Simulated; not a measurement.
## Molecular dynamics, with input and output: C2H6AlN (part 1 of 3)

- system: C2H6AlN
- method: RKS PBE/def2-SVP

The geometry comes from this level: PBE0-D4/def2-TZVP. Figures and captions count atoms from 1; the log counts them from 0 in places.

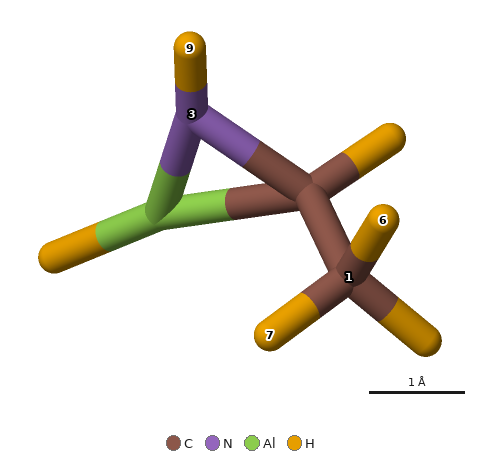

The input geometry (stick view, seen at a tilt; atoms are numbered from 1 in the order of the input). Sticks mark near contacts. Bond lengths as drawn: Al–C 1.93 Å, Al–H 1.57 Å, Al–N 1.72 Å, C–C 1.51 Å, C–H 1.09 to 1.10 Å, C–N 1.50 Å and H–N 1.01 Å.

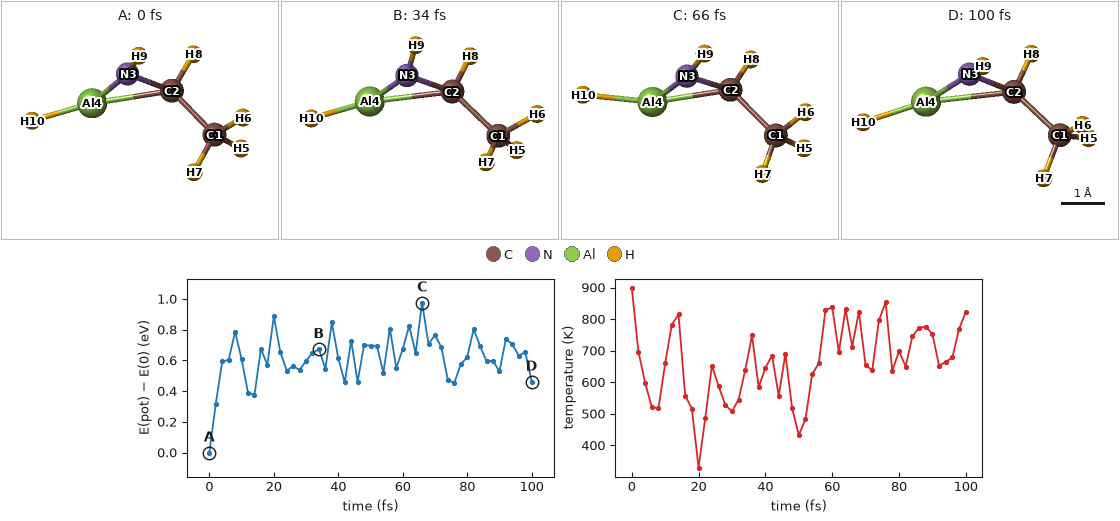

Frames of the molecular dynamics (ball-and-stick, seen at a tilt) above the curves, on which the letters mark them. The trajectory kept here has 51 frames over 100 fs. The temperature starts at 900 K, ranges from 330 to 900 K and averages 711 K over the second half. The potential energy ends 0.461 eV above its first value. After an unweighted best fit of the last frame on the first, the root-mean-square displacement is 0.18 Å.

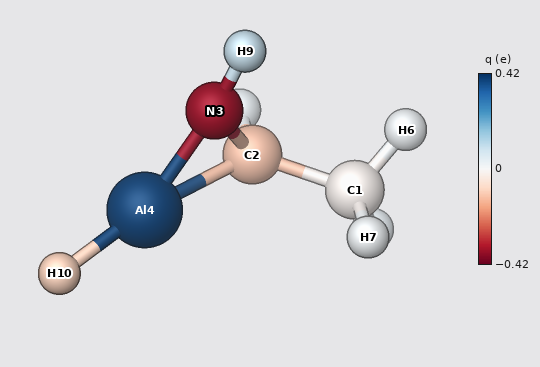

Mulliken charges, as the colour of each atom (ball-and-stick view, seen at a tilt; atoms are numbered from 1 in the order of the input). By element: C −0.13 to −0.02, N −0.36, Al +0.40 and H −0.09 to +0.09 e.

The input and output of the run follow.

Input:
```yaml
crystal:
  periodic: [false, false, false]
  atoms:
    - {symbol: C, position_ang: [-1.182113, 0.572429, -0.218616]}
    - {symbol: C, position_ang: [-0.097482, -0.475234, -0.241884]}
    - {symbol: N, position_ang: [0.799760, -0.532460, 0.963358]}
    - {symbol: Al, position_ang: [1.800061, -0.153732, -0.386216]}
    - {symbol: H, position_ang: [-1.687852, 0.632151, -1.186982]}
    - {symbol: H, position_ang: [-1.947467, 0.337603, 0.534275]}
    - {symbol: H, position_ang: [-0.788215, 1.564951, 0.017939]}
    - {symbol: H, position_ang: [-0.504570, -1.452395, -0.522781]}
    - {symbol: H, position_ang: [0.421983, -0.738499, 1.873469]}
    - {symbol: H, position_ang: [3.269097, 0.193985, -0.829660]}
basis:
  gaussian: {orbitals: def2-SVP}
hamiltonian: {xc: {name: PBE}}
md: {timestep: 2 fs, n_steps: 50, ensemble: nvt_langevin, temperature: 1000, initial_velocities: maxwell_boltzmann, friction: 0.01, seed: 608}
```

Launched with:
```bash
dft run in.yaml --threads 2 --pin off --events-out ev --progress --plain --max-ram 4352MiB
```

What the program printed:
```
Functional definition: PBE
  name "PBE"
  cite "Perdew, Burke & Ernzerhof, Phys. Rev. Lett. 77, 3865 (1996) doi:10.1103/PhysRevLett.77.3865"
  parent pbe
  parameter kappa = 0.804
  parameter beta = 0.06672455060314922
  exchange = pbe_x(kappa = kappa, mu = beta*pi^2/3)
  correlation = pbe_c(beta = beta)
1029 factors; their error is unknown
mean field evaluation 1: about -10228.0062 eV, gradient 7.9e1 eV
mean field evaluation 2: about -10109.7646 eV, gradient 1.9e2 eV
mean field evaluation 4: about -10242.4118 eV, gradient 2.7e1 eV
mean field evaluation 8: about -10244.0936 eV, gradient 2.2e-1 eV
mean field evaluation 16: about -10244.0388 eV, gradient 4.8e-4 eV
mean field -10244.03875310 eV, -376.4614805177 hartree, gradient 2.6e-5 eV, S^2 0.000000; 0 other end points of the search recorded, 0 dependent functions left out
the calculation of the forces begins
reference -10244.03879061 eV, -376.4614818959 hartree; 19, 19 occupied and 71, 71 virtual orbitals, 1029 factors
md step     0: t =     0.00 fs  T =   900.0 K  F+E_penalty+E_count = -10244.03875310 eV  E_kin = 1.163340 eV  (28 SCF iters)
these checks for a lower state are left out or cut short: starts, cluster_reference, orbital_swaps, neighbouring_geometries, increment
1029 factors; their error is unknown
mean field -10243.72113645 eV, -376.4498083209 hartree, gradient 1.3e-5 eV, S^2 0.000000; 0 other end points of the search recorded, 0 dependent functions left out
the calculation of the forces begins
reference -10243.72117402 eV, -376.4498097016 hartree; 19, 19 occupied and 71, 71 virtual orbitals, 1029 factors
md step     1: t =     2.00 fs  T =   696.9 K  F+E_penalty+E_count = -10243.72113645 eV  E_kin = 0.900825 eV  (30 SCF iters)
[... from here on the SCF iterations and repeated set-up lines of each step are left out, up to the last step ...]
md step     2: t =     4.00 fs  T =   598.6 K  F+E_penalty+E_count = -10243.44573847 eV  E_kin = 0.773699 eV  (31 SCF iters)
md step     3: t =     6.00 fs  T =   521.6 K  F+E_penalty+E_count = -10243.43488168 eV  E_kin = 0.674238 eV  (31 SCF iters)
md step     4: t =     8.00 fs  T =   516.7 K  F+E_penalty+E_count = -10243.25281144 eV  E_kin = 0.667941 eV  (31 SCF iters)
md step     5: t =    10.00 fs  T =   659.3 K  F+E_penalty+E_count = -10243.43031585 eV  E_kin = 0.852200 eV  (30 SCF iters)
md step     6: t =    12.00 fs  T =   781.8 K  F+E_penalty+E_count = -10243.65009228 eV  E_kin = 1.010550 eV  (30 SCF iters)
md step     7: t =    14.00 fs  T =   814.5 K  F+E_penalty+E_count = -10243.66406590 eV  E_kin = 1.052846 eV  (30 SCF iters)
md step     8: t =    16.00 fs  T =   557.6 K  F+E_penalty+E_count = -10243.36325949 eV  E_kin = 0.720785 eV  (31 SCF iters)
md step     9: t =    18.00 fs  T =   516.2 K  F+E_penalty+E_count = -10243.46792148 eV  E_kin = 0.667278 eV  (31 SCF iters)
md step    10: t =    20.00 fs  T =   329.6 K  F+E_penalty+E_count = -10243.15130159 eV  E_kin = 0.426018 eV  (30 SCF iters)
md step    11: t =    22.00 fs  T =   485.2 K  F+E_penalty+E_count = -10243.38304650 eV  E_kin = 0.627106 eV  (31 SCF iters)
md step    12: t =    24.00 fs  T =   652.8 K  F+E_penalty+E_count = -10243.50521534 eV  E_kin = 0.843793 eV  (30 SCF iters)
md step    13: t =    26.00 fs  T =   588.1 K  F+E_penalty+E_count = -10243.47635423 eV  E_kin = 0.760127 eV  (32 SCF iters)
md step    14: t =    28.00 fs  T =   527.9 K  F+E_penalty+E_count = -10243.50049106 eV  E_kin = 0.682365 eV  (30 SCF iters)
md step    15: t =    30.00 fs  T =   507.8 K  F+E_penalty+E_count = -10243.44222154 eV  E_kin = 0.656339 eV  (30 SCF iters)
md step    16: t =    32.00 fs  T =   545.0 K  F+E_penalty+E_count = -10243.38916713 eV  E_kin = 0.704463 eV  (30 SCF iters)
md step    17: t =    34.00 fs  T =   639.9 K  F+E_penalty+E_count = -10243.36602772 eV  E_kin = 0.827153 eV  (31 SCF iters)
md step    18: t =    36.00 fs  T =   748.3 K  F+E_penalty+E_count = -10243.49483006 eV  E_kin = 0.967225 eV  (31 SCF iters)
md step    19: t =    38.00 fs  T =   584.4 K  F+E_penalty+E_count = -10243.19212092 eV  E_kin = 0.755453 eV  (30 SCF iters)
md step    20: t =    40.00 fs  T =   644.9 K  F+E_penalty+E_count = -10243.42514878 eV  E_kin = 0.833644 eV  (31 SCF iters)
md step    21: t =    42.00 fs  T =   684.5 K  F+E_penalty+E_count = -10243.58192874 eV  E_kin = 0.884728 eV  (30 SCF iters)
md step    22: t =    44.00 fs  T =   556.9 K  F+E_penalty+E_count = -10243.31045872 eV  E_kin = 0.719851 eV  (32 SCF iters)
md step    23: t =    46.00 fs  T =   689.9 K  F+E_penalty+E_count = -10243.57891043 eV  E_kin = 0.891807 eV  (31 SCF iters)
md step    24: t =    48.00 fs  T =   518.4 K  F+E_penalty+E_count = -10243.33929366 eV  E_kin = 0.670099 eV  (32 SCF iters)
md step    25: t =    50.00 fs  T =   432.7 K  F+E_penalty+E_count = -10243.34298975 eV  E_kin = 0.559283 eV  (32 SCF iters)
md step    26: t =    52.00 fs  T =   482.4 K  F+E_penalty+E_count = -10243.34462643 eV  E_kin = 0.623509 eV  (32 SCF iters)
md step    27: t =    54.00 fs  T =   624.7 K  F+E_penalty+E_count = -10243.52009296 eV  E_kin = 0.807504 eV  (32 SCF iters)
md step    28: t =    56.00 fs  T =   660.4 K  F+E_penalty+E_count = -10243.23143789 eV  E_kin = 0.853681 eV  (32 SCF iters)
md step    29: t =    58.00 fs  T =   828.5 K  F+E_penalty+E_count = -10243.48822177 eV  E_kin = 1.070936 eV  (32 SCF iters)
md step    30: t =    60.00 fs  T =   837.5 K  F+E_penalty+E_count = -10243.36519688 eV  E_kin = 1.082557 eV  (31 SCF iters)
md step    31: t =    62.00 fs  T =   696.3 K  F+E_penalty+E_count = -10243.21410458 eV  E_kin = 0.900096 eV  (32 SCF iters)
md step    32: t =    64.00 fs  T =   830.8 K  F+E_penalty+E_count = -10243.39241363 eV  E_kin = 1.073945 eV  (32 SCF iters)
md step    33: t =    66.00 fs  T =   712.9 K  F+E_penalty+E_count = -10243.06223248 eV  E_kin = 0.921516 eV  (30 SCF iters)
md step    34: t =    68.00 fs  T =   823.3 K  F+E_penalty+E_count = -10243.33325940 eV  E_kin = 1.064134 eV  (31 SCF iters)
md step    35: t =    70.00 fs  T =   653.1 K  F+E_penalty+E_count = -10243.27327501 eV  E_kin = 0.844175 eV  (30 SCF iters)
md step    36: t =    72.00 fs  T =   638.7 K  F+E_penalty+E_count = -10243.35476691 eV  E_kin = 0.825538 eV  (31 SCF iters)
md step    37: t =    74.00 fs  T =   796.0 K  F+E_penalty+E_count = -10243.56781866 eV  E_kin = 1.028870 eV  (30 SCF iters)
md step    38: t =    76.00 fs  T =   852.9 K  F+E_penalty+E_count = -10243.58445982 eV  E_kin = 1.102464 eV  (30 SCF iters)
md step    39: t =    78.00 fs  T =   635.9 K  F+E_penalty+E_count = -10243.46548886 eV  E_kin = 0.821961 eV  (31 SCF iters)
md step    40: t =    80.00 fs  T =   698.4 K  F+E_penalty+E_count = -10243.41671572 eV  E_kin = 0.902732 eV  (31 SCF iters)
md step    41: t =    82.00 fs  T =   649.7 K  F+E_penalty+E_count = -10243.23597653 eV  E_kin = 0.839866 eV  (31 SCF iters)
md step    42: t =    84.00 fs  T =   745.0 K  F+E_penalty+E_count = -10243.34560713 eV  E_kin = 0.962977 eV  (32 SCF iters)
md step    43: t =    86.00 fs  T =   772.0 K  F+E_penalty+E_count = -10243.44534289 eV  E_kin = 0.997947 eV  (32 SCF iters)
md step    44: t =    88.00 fs  T =   776.3 K  F+E_penalty+E_count = -10243.44160217 eV  E_kin = 1.003392 eV  (32 SCF iters)
md step    45: t =    90.00 fs  T =   752.7 K  F+E_penalty+E_count = -10243.51078563 eV  E_kin = 0.972962 eV  (30 SCF iters)
md step    46: t =    92.00 fs  T =   652.6 K  F+E_penalty+E_count = -10243.29936010 eV  E_kin = 0.843585 eV  (30 SCF iters)
md step    47: t =    94.00 fs  T =   664.1 K  F+E_penalty+E_count = -10243.33507998 eV  E_kin = 0.858431 eV  (30 SCF iters)
md step    48: t =    96.00 fs  T =   678.9 K  F+E_penalty+E_count = -10243.40756709 eV  E_kin = 0.877595 eV  (30 SCF iters)
md step    49: t =    98.00 fs  T =   769.6 K  F+E_penalty+E_count = -10243.38471892 eV  E_kin = 0.994811 eV  (30 SCF iters)
these checks for a lower state are left out or cut short: starts, cluster_reference, orbital_swaps, neighbouring_geometries, increment
1029 factors; their error is unknown
mean field -10243.57734781 eV, -376.4445241861 hartree, gradient 1.6e-5 eV, S^2 0.000000; 0 other end points of the search recorded, 0 dependent functions left out
the calculation of the forces begins
reference -10243.57738599 eV, -376.4445255890 hartree; 19, 19 occupied and 71, 71 virtual orbitals, 1029 factors
1029 factors; their error is unknown
mean field evaluation 416: about -10088.4712 eV, gradient 1.9e2 eV
mean field -10243.57734781 eV, -376.4445241861 hartree, gradient 2.9e-5 eV, S^2 0.000000; 1 other end points of the search recorded, 0 dependent functions left out
the calculation of the forces begins
reference -10243.57738599 eV, -376.4445255890 hartree; 19, 19 occupied and 71, 71 virtual orbitals, 1029 factors
md step    50: t =   100.00 fs  T =   822.0 K  F+E_penalty+E_count = -10243.57734781 eV  E_kin = 1.062466 eV  (29 SCF iters)
Total energy: -10243.57738599 eV, -376.4445255890 hartree
Atom 0 at    -0.888614     0.915158    -0.954580 Å, force     1.490719    -0.155641     0.006603 eV/Å
Atom 1 at     0.181769    -0.200077    -0.675502 Å, force     0.326794     1.535530     1.744846 eV/Å
Atom 2 at     0.447347    -0.532686     0.755631 Å, force     0.700588     0.580090     0.453091 eV/Å
Atom 3 at     2.106879    -0.092671     0.195928 Å, force    -1.423855     0.011513    -0.377950 eV/Å
Atom 4 at    -0.936705     0.901347    -2.065527 Å, force    -0.574422     0.509874     0.124666 eV/Å
Atom 5 at    -1.881914     0.809980    -0.466870 Å, force    -0.197361    -0.877394    -0.224501 eV/Å
Atom 6 at    -0.644870     1.945638    -0.561426 Å, force     0.540821    -0.471902    -0.487956 eV/Å
Atom 7 at     0.001288    -1.125250    -1.184945 Å, force    -0.498447    -0.798403    -1.227449 eV/Å
Atom 8 at    -0.374502    -0.591624     1.380672 Å, force     0.409581    -0.147123    -0.003453 eV/Å
Atom 9 at     3.681704     0.264028     0.554052 Å, force    -0.774418    -0.186544    -0.007896 eV/Å
Dipole moment:     0.050958     0.027154     0.135036 e Å
```

Trajectory as extended XYZ (Å, eV, eV/Å), 44 of the 51 frames kept, from step=0 to step=50:
```
10
Properties=species:S:1:pos:R:3:forces:R:3 step=0 time_fs=0.0 energy=-10244.03875 temperature=900.0
C    -1.1821    0.5724   -0.2186    0.2032  -0.1766  -0.0522
C    -0.0975   -0.4752   -0.2419   -0.0769   0.2147   0.1419
N     0.7998   -0.5325    0.9634    0.0072  -0.0301   0.0419
Al    1.8001   -0.1537   -0.3862    0.6862   0.1773  -0.5665
H    -1.6879    0.6322   -1.1870   -0.2820   0.0441  -0.4726
H    -1.9475    0.3376    0.5343   -0.4034  -0.1006   0.3684
H    -0.7882    1.5650    0.0179    0.1673   0.5115   0.1169
H    -0.5046   -1.4524   -0.5228   -0.2420  -0.5462  -0.1974
H     0.4220   -0.7385    1.8735   -0.2551  -0.1402   0.6499
H     3.2691    0.1940   -0.8297    0.1954   0.0462  -0.0303
10
Properties=species:S:1:pos:R:3:forces:R:3 step=1 time_fs=2.0 energy=-10243.72114 temperature=696.9
C    -1.1559    0.5889   -0.2520   -1.0683   0.8315   2.8047
C    -0.1032   -0.4643   -0.2467    0.6219  -0.6585   0.2052
N     0.8019   -0.5226    0.9758   -1.8697  -0.8932   2.8667
Al    1.7953   -0.1689   -0.3721    1.2666   0.3986  -0.8909
H    -1.6918    0.5762   -1.1768   -0.5197   0.4657  -1.4217
H    -2.0088    0.3395    0.5111    0.9659   0.1341  -0.6517
H    -0.8342    1.6563    0.1036   -0.1717  -1.4636  -0.9073
H    -0.4315   -1.4937   -0.5677   -0.3424   0.5611   0.0941
H     0.3515   -0.7846    1.9460    1.1553   0.6449  -2.1861
H     3.2705    0.1795   -0.8673   -0.0379  -0.0205   0.0870
10
Properties=species:S:1:pos:R:3:forces:R:3 step=2 time_fs=4.0 energy=-10243.44574 temperature=598.6
C    -1.1335    0.6065   -0.2774   -2.8782   0.9675   2.3083
C    -0.1112   -0.4538   -0.2493    1.5974  -1.0303   0.2513
N     0.7977   -0.5148    0.9994   -2.0852  -0.9525   2.2742
Al    1.7948   -0.1797   -0.3553    1.3474   0.4635  -0.8852
H    -1.7123    0.5365   -1.2237    0.3219   0.7721  -0.2369
H    -2.0242    0.3416    0.4707    1.1931   0.1261  -0.7677
H    -0.8937    1.6986    0.1690    0.0783  -2.0087  -1.5330
H    -0.3683   -1.5059   -0.6091   -0.5818   1.0249   0.2729
H     0.3209   -0.8165    1.9342    1.1967   0.7024  -1.8828
H     3.2741    0.1615   -0.8943   -0.1896  -0.0651   0.1989
10
Properties=species:S:1:pos:R:3:forces:R:3 step=3 time_fs=6.0 energy=-10243.43488 temperature=521.6
C    -1.1196    0.6244   -0.2955   -3.4261   0.4033   0.7387
C    -0.1157   -0.4434   -0.2515    2.3808  -0.7525   0.2844
N     0.7880   -0.5075    1.0283   -0.4676   0.0789  -1.2552
Al    1.7973   -0.1886   -0.3386    0.9938   0.4137  -0.6100
H    -1.7169    0.5312   -1.2786    0.9701   0.9636   0.6849
H    -1.9865    0.3416    0.3934    0.2884  -0.1585  -0.0617
H    -0.9479    1.6766    0.1922    0.5271  -1.3186  -1.5407
H    -0.3329   -1.4815   -0.6403   -0.7823   0.7589   0.2822
H     0.3268   -0.8266    1.8499   -0.3328  -0.3182   1.2249
H     3.2669    0.1448   -0.9081   -0.1514  -0.0705   0.2527
10
Properties=species:S:1:pos:R:3:forces:R:3 step=5 time_fs=10.0 energy=-10243.43032 temperature=659.3
C    -1.1164    0.6568   -0.3250   -1.6468  -3.1665  -1.2432
C    -0.1057   -0.4257   -0.2563    2.3219   1.1379   0.7945
N     0.7653   -0.4931    1.0704   -1.7698  -1.0289   0.2422
Al    1.8104   -0.2104   -0.3066    0.5050   0.2966  -0.2460
H    -1.6142    0.6310   -1.3134    0.3615   0.7700  -0.3347
H    -1.9542    0.3269    0.2647   -1.3505  -0.6478   1.0106
H    -0.9590    1.5614    0.1403    1.3044   3.0042   0.5868
H    -0.3883   -1.3773   -0.6718   -0.7883  -1.0126  -0.1005
H     0.2532   -0.9213    1.8988    1.0059   0.7060  -0.9511
H     3.2531    0.1256   -0.9020    0.0568  -0.0591   0.2414
```

Run time: the run behind this (10 atoms in its input) took 39 s (wall time) on 2 threads of Intel Xeon Platinum 8581C. The host was shared, so the time is rough. The program was a development build.
